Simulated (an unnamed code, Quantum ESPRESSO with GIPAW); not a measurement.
# 29Si and 17O NMR of SiO2, calculated

Wanted: NMR shieldings and quadrupolar couplings for each site of SiO2.

Calculated with Quantum ESPRESSO with GIPAW 8.0dev (patched build); DFT, PBEsol, plane-wave PAW (pslibrary 1.0.0 recipes), scalar-relativistic, GIPAW; a patched development version of the program.

### Step 1. The structure

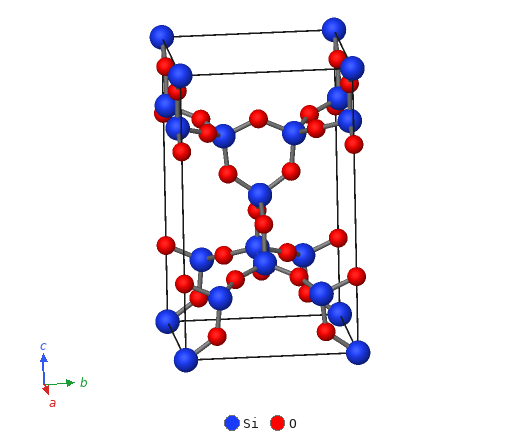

Start, viewed slightly off an axis; silicon blue, oxygen red. This picture shows the conventional cell, with its axes. Some periodic images of atoms are drawn too.

The cell is a computed entry of the Materials Project; it need not be the form that is stable at ambient conditions.

This structure had its atoms relaxed beforehand (DFT, PBEsol, plane-wave PAW (pslibrary 1.0.0 recipes), Quantum ESPRESSO with GIPAW), starting from the database entry, since shieldings follow bond lengths closely.

### Step 2. The SCF step

First the ground state. The response equations take the occupied wavefunctions as exact, so conv_thr is set much tighter than for an energy. No empty states are asked for: the response is solved without them. The mesh has a spacing of 0.42 Å⁻¹ at most. The PAW files were made with ld1.x from the pslibrary 1.0.0 recipes, with GIPAW reconstruction switched on.

scf.in

```
&control
  calculation = 'scf'
  prefix = 'x'
  outdir = './tmp/'
  pseudo_dir = './'
/
&system
  ibrav = 0
  nat = 15
  ntyp = 2
  ecutwfc = 55
  ecutrho = 330
  nbnd = 40
/
&electrons
  conv_thr = 1.0d-10
  mixing_beta = 0.7
  electron_maxstep = 100
/
ATOMIC_SPECIES
  Si 28.085 Si.pbesol-n-kjpaw_psl.1.0.0-gipaw.UPF
  O 15.999 O.pbesol-n-kjpaw_psl.1.0.0-gipaw.UPF
CELL_PARAMETERS angstrom
  -3.59683960 3.59683960 6.06358622
  3.59683960 -3.59683960 6.06358622
  3.59683960 3.59683960 -6.06358622
ATOMIC_POSITIONS crystal
  Si 0.78784386 0.58219159 0.79434773
  Si 0.41780841 0.21215614 0.20565227
  Si 0.00650387 0.21215614 0.79434773
  Si 0.78784386 0.99349613 0.20565227
  Si 0.00000000 0.00000000 0.00000000
  O 0.93462718 0.43462718 0.86925436
  O 0.56537282 0.43462718 0.50000000
  O 0.93462718 0.06537282 0.50000000
  O 0.56537282 0.06537282 0.13074564
  O 0.26765772 0.26765772 -0.00000000
  O 0.73234228 0.73234228 0.00000000
  O 0.89507612 0.07843805 0.81663807
  O 0.92156195 0.73820002 0.81663807
  O 0.92156195 0.10492388 0.18336193
  O 0.26179998 0.07843805 0.18336193
K_POINTS automatic
  3 3 3 0 0 0
```

Started as:

```
$ mpirun -np 4 pw.x -nk 4 -in scf.in > scf.out
```

What it wrote:

```text
using ibrav=0 with symmetry is DISCOURAGED, use correct ibrav instead

     bravais-lattice index     =            0
     lattice parameter (alat)  =      14.9565  a.u.
     unit-cell volume          =    2117.5238 (a.u.)^3
     number of atoms/cell      =           15
     number of atomic types    =            2
     number of electrons       =        80.00
     number of Kohn-Sham states=           40
     kinetic-energy cutoff     =      55.0000  Ry
     charge density cutoff     =     330.0000  Ry
     scf convergence threshold =      1.0E-10
     mixing beta               =       0.7000
     number of iterations used =            8  plain     mixing
     Exchange-correlation= SLA-PW-PSX-PSC
                           (   1   4  10   8   0   0   0)
[...]
Si                4.00    28.08500     Si( 1.00)
     O                 6.00    15.99900     O ( 1.00)

      8 Sym. Ops. (no inversion) found
[...]
number of k points=     6
[...]
Dense  grid:   214403 G-vectors     FFT dimensions: (  90,  90,  90)

     Smooth grid:   116727 G-vectors     FFT dimensions: (  72,  72,  72)

     Check: negative core charge=   -0.000003

     Initial potential from superposition of free atoms

     starting charge      79.9973, renormalised to      80.0000
     Starting wfcs are   60 randomized atomic wfcs

     Self-consistent Calculation

     iteration #  1     ecut=    55.00 Ry     beta= 0.70
     Davidson diagonalization with overlap
     ethr =  1.00E-02,  avg # of iterations =  2.0

     total energy              =    -637.91297375 Ry
     estimated scf accuracy    <       4.83238250 Ry

     iteration #  2     ecut=    55.00 Ry     beta= 0.70
     Davidson diagonalization with overlap
     ethr =  6.04E-03,  avg # of iterations =  6.5

     total energy              =    -640.99790328 Ry
     estimated scf accuracy    <       2.04946262 Ry

     iteration #  3     ecut=    55.00 Ry     beta= 0.70
     Davidson diagonalization with overlap
     ethr =  2.56E-03,  avg # of iterations =  3.2

     total energy              =    -640.90999860 Ry
     estimated scf accuracy    <       0.62736591 Ry

[...]
negative rho (up, down):  1.182E-06 0.000E+00

[...]
negative rho (up, down):  1.307E-06 0.000E+00

[...]
negative rho (up, down):  6.880E-07 0.000E+00

[...]
total energy              =    -641.45961430 Ry
[...]
iteration # 32     ecut=    55.00 Ry     beta= 0.70
     Davidson diagonalization with overlap
     ethr =  2.81E-12,  avg # of iterations =  1.8

     negative rho (up, down):  1.076E-06 0.000E+00

     total energy              =    -641.45961430 Ry
     estimated scf accuracy    <          1.6E-09 Ry

     iteration # 33     ecut=    55.00 Ry     beta= 0.70
     Davidson diagonalization with overlap
     ethr =  2.03E-12,  avg # of iterations =  5.5

     negative rho (up, down):  1.075E-06 0.000E+00

     End of self-consistent calculation
     [one-electron energies left out]

!    total energy              =    -641.45961430 Ry
     total all-electron energy =     -4396.993334 Ry
     estimated scf accuracy    <          3.9E-11 Ry

     The total energy is the sum of the following terms:
     one-electron contribution =    -430.62688604 Ry
     hartree contribution      =     248.18050473 Ry
     xc contribution           =    -105.95424465 Ry
     ewald contribution        =     -88.57990416 Ry
     one-center paw contrib.   =    -264.47908418 Ry

     convergence has been achieved in  33 iterations
[...]
JOB DONE.
```

The job ended after 3.8 min (4 MPI ranks of Arm Neoverse V1, shared host; peak memory 1.6 GiB).

It converged in 33 cycles to an estimated accuracy of 4e-11 Ry, on 6 irreducible k-points.

### Step 3. Shieldings

The job finds the current that a weak uniform field induces (applied as a long wave, q_gipaw) and the field that this current makes at each nucleus. On atoms with p or d valence electrons much of the paramagnetic part arises close to the nucleus, where the PAW partial waves rebuild the true states. pawproj makes the reconstruction use the PAW data sets' own projectors.

nmr.in

```
&inputgipaw
  job = 'nmr'
  prefix = 'x'
  tmp_dir = './tmp/'
  restart_mode = 'from_scratch'
  verbosity = 'low'
  q_gipaw = 0.01
  spline_ps = .true.
  conv_threshold = 1.0d-11
  use_nmr_macroscopic_shape = .false.
  pawproj(1) = .true.
  pawproj(2) = .true.
/
```

Started as:

```
$ mpirun -np 4 gipaw.x -in nmr.in > nmr.out
```

What it wrote:

```text
[banner, memory and clock lines left out]
[a note of our patched build left out]

     Parallelizing q-star over 1 images

     IMPORTANT: XC functional enforced from input :
     Exchange-correlation= PBESOL
                           (   1   4  10   8   0   0   0)
     Any further DFT definition will be discarded
     Please, verify this is what you really want

     Check: negative core charge=   -0.000003

     negative rho (up, down):  1.075E-06 0.000E+00
[...]
alpha_pv=     38.6536 eV

     spline_ps is .false., expect some extrapolation errors

     q-space interpolation up to    66.00 Rydberg

     GIPAW job: nmr
     NMR macroscopic correction: no
[...]
Computing the magnetic susceptibility     isolve=0    ethr=  0.1000E-10
     Starting from scratch
     k-point #    1 of     6      pool #  1    cpu time:       1.8
[...]
End of magnetic susceptibility calculation

     f-sum rule (1st term):
           -75.3890         -0.0000         -0.0000
            -0.0000        -75.3890          0.0000
            -0.0000         -0.0000        -75.3864

     f-sum rule (2nd term):
            -1.7289         -0.0000         -0.0000
            -0.0000         -1.7289         -0.0000
            -0.0000         -0.0000         -1.7323

     f-sum rule (should be   -77.1129):
           -77.1179         -0.0000         -0.0000
            -0.0000        -77.1179          0.0000
            -0.0000         -0.0000        -77.1186

[... susceptibilities left out ...]
     Contributions to the NMR chemical shifts: -------------------------------

     Macroscopic shape contribution in ppm:                    0.00
             0.0000          0.0000          0.0000
             0.0000          0.0000          0.0000
             0.0000          0.0000          0.0000

     Core contribution in ppm:

     Atom  1  Si  pos: (  0.267535  0.454454  0.441047)  core sigma:         836.91
     Atom  2  Si  pos: ( -0.000000  0.186919  0.325075)  core sigma:         836.91
     Atom  3  Si  pos: (  0.454454  0.267535 -0.441047)  core sigma:         836.91
     Atom  4  Si  pos: (  0.186919 -0.000000  1.207170)  core sigma:         836.91
     Atom  5  Si  pos: (  0.000000  0.000000  0.000000)  core sigma:         836.91
     Atom  6  O   pos: (  0.167809  0.622263  0.383061)  core sigma:         270.50
     Atom  7  O   pos: (  0.167809  0.286645  0.383061)  core sigma:         270.50
     Atom  8  O   pos: ( -0.167809  0.622263  0.383061)  core sigma:         270.50
     Atom  9  O   pos: ( -0.167809  0.286645  0.383061)  core sigma:         270.50
     Atom 10  O   pos: (  0.000000 -0.000000  0.410117)  core sigma:         270.50
     Atom 11  O   pos: (  0.000000 -0.000000  1.122128)  core sigma:         270.50
     Atom 12  O   pos: ( -0.000000  0.742248  0.120186)  core sigma:         270.50
     Atom 13  O   pos: (  0.287795  0.454454  0.645936)  core sigma:         270.50
     Atom 14  O   pos: ( -0.287795  0.454454  0.645936)  core sigma:         270.50
     Atom 15  O   pos: (  0.000000  0.166659  0.120186)  core sigma:         270.50

     Bare contribution in ppm:

     Atom  1  Si  pos: (  0.267535  0.454454  0.441047)  bare sigma:         -24.41
[...]
Atom  2  Si  pos: ( -0.000000  0.186919  0.325075)  bare sigma:         -24.41
[...]
Atom  3  Si  pos: (  0.454454  0.267535 -0.441047)  bare sigma:         -24.41
[...]
Atom  4  Si  pos: (  0.186919 -0.000000  1.207170)  bare sigma:         -24.41
[...]
Atom  5  Si  pos: (  0.000000  0.000000  0.000000)  bare sigma:         -24.94
[...]
Atom  6  O   pos: (  0.167809  0.622263  0.383061)  bare sigma:          63.12
[...]
Atom  7  O   pos: (  0.167809  0.286645  0.383061)  bare sigma:          63.12
[...]
Atom  8  O   pos: ( -0.167809  0.622263  0.383061)  bare sigma:          63.12
[...]
Atom  9  O   pos: ( -0.167809  0.286645  0.383061)  bare sigma:          63.12
[...]
Atom 10  O   pos: (  0.000000 -0.000000  0.410117)  bare sigma:          61.95
[...]
Atom 11  O   pos: (  0.000000 -0.000000  1.122128)  bare sigma:          61.95
[...]
Atom 12  O   pos: ( -0.000000  0.742248  0.120186)  bare sigma:          60.42
[...]
Atom 13  O   pos: (  0.287795  0.454454  0.645936)  bare sigma:          60.42
[...]
Atom 14  O   pos: ( -0.287795  0.454454  0.645936)  bare sigma:          60.42
[...]
Atom 15  O   pos: (  0.000000  0.166659  0.120186)  bare sigma:          60.42
[...]
Diamagnetic contribution in ppm:

     Atom  1  Si  pos: (  0.267535  0.454454  0.441047)  dia sigma:           1.88
[...]
Atom  2  Si  pos: ( -0.000000  0.186919  0.325075)  dia sigma:           1.88
[...]
Atom  3  Si  pos: (  0.454454  0.267535 -0.441047)  dia sigma:           1.88
[...]
Atom  4  Si  pos: (  0.186919 -0.000000  1.207170)  dia sigma:           1.88
[...]
Atom 15  O   pos: (  0.000000  0.166659  0.120186)  para sigma:          60.58
[...]
Paramagnetic US occ-occ contribution in ppm:

     Atom  1  Si  pos: (  0.267535  0.454454  0.441047)  para_oo sigma:          -3.51
[...]
Atom  2  Si  pos: ( -0.000000  0.186919  0.325075)  para_oo sigma:          -3.51
[...]
Atom  3  Si  pos: (  0.454454  0.267535 -0.441047)  para_oo sigma:          -3.51
[...]
Atom  4  Si  pos: (  0.186919 -0.000000  1.207170)  para_oo sigma:          -3.51
[...]
Atom  5  Si  pos: (  0.000000  0.000000  0.000000)  para_oo sigma:          -3.31
[...]
Atom  6  O   pos: (  0.167809  0.622263  0.383061)  para_oo sigma:          -2.19
[...]
Atom  7  O   pos: (  0.167809  0.286645  0.383061)  para_oo sigma:          -2.19
[...]
Atom  8  O   pos: ( -0.167809  0.622263  0.383061)  para_oo sigma:          -2.19
[...]
Atom  9  O   pos: ( -0.167809  0.286645  0.383061)  para_oo sigma:          -2.19
[...]
Atom 10  O   pos: (  0.000000 -0.000000  0.410117)  para_oo sigma:          -2.17
[...]
Atom 11  O   pos: (  0.000000 -0.000000  1.122128)  para_oo sigma:          -2.17
[...]
Atom 12  O   pos: ( -0.000000  0.742248  0.120186)  para_oo sigma:          -2.13
[...]
Atom 13  O   pos: (  0.287795  0.454454  0.645936)  para_oo sigma:          -2.13
[...]
Atom 14  O   pos: ( -0.287795  0.454454  0.645936)  para_oo sigma:          -2.13
[...]
Atom 15  O   pos: (  0.000000  0.166659  0.120186)  para_oo sigma:          -2.13
[...]
Paramagnetic US L_R Q_R contribution in ppm:

     Atom  1  Si  pos: (  0.267535  0.454454  0.441047)  para_lq sigma:           1.89
[...]
Atom  2  Si  pos: ( -0.000000  0.186919  0.325075)  para_lq sigma:           1.89
[...]
Atom  3  Si  pos: (  0.454454  0.267535 -0.441047)  para_lq sigma:           1.89
[...]
Atom  4  Si  pos: (  0.186919 -0.000000  1.207170)  para_lq sigma:           1.89
[...]
Atom  5  Si  pos: (  0.000000  0.000000  0.000000)  para_lq sigma:           1.36
[...]
Atom  6  O   pos: (  0.167809  0.622263  0.383061)  para_lq sigma:        -202.61
[...]
Atom  7  O   pos: (  0.167809  0.286645  0.383061)  para_lq sigma:        -202.61
[...]
Atom  8  O   pos: ( -0.167809  0.622263  0.383061)  para_lq sigma:        -202.61
[...]
Atom  9  O   pos: ( -0.167809  0.286645  0.383061)  para_lq sigma:        -202.61
[...]
Atom 10  O   pos: (  0.000000 -0.000000  0.410117)  para_lq sigma:        -203.07
[...]
Atom 11  O   pos: (  0.000000 -0.000000  1.122128)  para_lq sigma:        -203.07
[...]
Atom 12  O   pos: ( -0.000000  0.742248  0.120186)  para_lq sigma:        -203.45
[...]
Atom 13  O   pos: (  0.287795  0.454454  0.645936)  para_lq sigma:        -203.45
[...]
Atom 14  O   pos: ( -0.287795  0.454454  0.645936)  para_lq sigma:        -203.45
[...]
Atom 15  O   pos: (  0.000000  0.166659  0.120186)  para_lq sigma:        -203.45
[...]
Total NMR chemical shifts in ppm: ---------------------------------------
     (adopting the Simpson convention for anisotropy and asymmetry)-----------

     Atom  1  Si  pos: (  0.267535  0.454454  0.441047)  Total sigma:         428.61
           428.0455         -0.0000          0.0282
            -0.0000        434.8387          0.0000
            -5.1667          0.0000        422.9378

     Si      1    anisotropy:    -10.11    eta:    0.8495
[...]
Atom  2  Si  pos: ( -0.000000  0.186919  0.325075)  Total sigma:         428.61
[... its tensor is left out ...]
     Atom  3  Si  pos: (  0.454454  0.267535 -0.441047)  Total sigma:         428.61
[... its tensor is left out ...]
     Atom  4  Si  pos: (  0.186919 -0.000000  1.207170)  Total sigma:         428.61
[... its tensor is left out ...]
     Atom  5  Si  pos: (  0.000000  0.000000  0.000000)  Total sigma:         418.16
           421.1151         -0.0000          0.0000
            -0.0000        421.1151          0.0000
             0.0000          0.0000        412.2520

     Si      5    anisotropy:     -8.86    eta:    0.0000
[...]
Atom  6  O   pos: (  0.167809  0.622263  0.383061)  Total sigma:         213.84
           227.4036        -39.1289         20.4083
           -39.1289        227.4036        -20.4083
            19.5179        -19.5179        186.7078

     O       6    anisotropy:     92.50    eta:    0.1710
[...]
Atom  7  O   pos: (  0.167809  0.286645  0.383061)  Total sigma:         213.84
[... its tensor is left out ...]
     Atom  8  O   pos: ( -0.167809  0.622263  0.383061)  Total sigma:         213.84
[... its tensor is left out ...]
     Atom  9  O   pos: ( -0.167809  0.286645  0.383061)  Total sigma:         213.84
[... its tensor is left out ...]
     Atom 10  O   pos: (  0.000000 -0.000000  0.410117)  Total sigma:         209.27
           194.4692         -0.0000          0.0000
             0.0000        240.9101          0.0000
             0.0000          0.0000        192.4422

     O      10    anisotropy:     47.45    eta:    0.0641
[...]
Atom 11  O   pos: (  0.000000 -0.000000  1.122128)  Total sigma:         209.27
[... its tensor is left out ...]
     Atom 12  O   pos: ( -0.000000  0.742248  0.120186)  Total sigma:         204.23
           186.3595         -0.0000         -0.0000
            -0.0000        202.2416        -24.1557
            -0.0000        -21.1387        224.0959

     O      12    anisotropy:     51.12    eta:    0.0488
[...]
Atom 13  O   pos: (  0.287795  0.454454  0.645936)  Total sigma:         204.23
[... its tensor is left out ...]
     Atom 14  O   pos: ( -0.287795  0.454454  0.645936)  Total sigma:         204.23
[... its tensor is left out ...]
     Atom 15  O   pos: (  0.000000  0.166659  0.120186)  Total sigma:         204.23
[... its tensor is left out ...]
```

It took 16 min on 4 MPI ranks; peak memory 0.87 GiB.

The f-sum rule is met to 0.0057 of 77.1 (0.007 %). Converged shieldings require that this miss be small, but a small miss does not prove them.

From the symmetric part of each tensor, with principal values σ11 ≤ σ22 ≤ σ33: σ_iso is their mean, the span is σ33 − σ11 and the skew 3(σ_iso − σ22)/span. (gipaw.x prints an anisotropy in another convention.)

```
 site  atom no.  atoms in cell  σ_iso (ppm)  span (ppm)   skew
Si(1)         1              4        428.6        13.0  -0.12
Si(2)         5              1        418.2         8.9  -1.00
 O(1)         6              4        213.8        97.8   0.78
 O(2)        10              2        209.3        48.5   0.92
 O(3)        12              4        204.2        52.0   0.94
```

The macroscopic shape term is switched off. For a spherical sample the valence susceptibility of this run would add about 5 ppm to every site, a rough estimate, since the susceptibility converges slowly and lacks part of the PAW terms. Differences within the crystal don't depend on it, but shieldings of different compounds can't be compared to better than a few ppm without it.

An axis of order three or more runs through Si(2), so two principal values coincide and the skew is ±1. In this run the largest span is that of O(1) (site symmetry 2), with principal values 177.7, 188.3 and 275.5 ppm.

How the isotropic values are made up (ppm). The core part is that of the free atom's core; bare is the current of the smooth valence states; the last two are what the PAW spheres add to the diamagnetic and the paramagnetic current:

| site | core | bare | reconstruction, dia | reconstruction, para |
| --- | --- | --- | --- | --- |
| Si(1) | 836.9 | -24.4 | 1.9 | -385.8 |
| Si(2) | 836.9 | -24.9 | 1.9 | -395.7 |
| O(1) | 270.5 | 63.1 | 18.6 | -138.4 |
| O(2) | 270.5 | 62.0 | 18.3 | -141.5 |
| O(3) | 270.5 | 60.4 | 18.3 | -145.0 |

(Continued in part 2 of 2.)

[Banner, clock, file and message-heading lines were taken out of the pw.x and gipaw.x logs.]

[Logs are printed without paths, hosts, clocks, repeated set-up lines and the standing remarks that a program may print on its own settings, such as how far it seeks lower states.]

[Hosts, paths, dates, database ids (printed as entryN), source tags and the programs' standing remarks are cut or masked in the printed files.]

[Where no reference line passes its bar on scatter, no shift is given, so a measured shift of this compound may stand uncompared.]
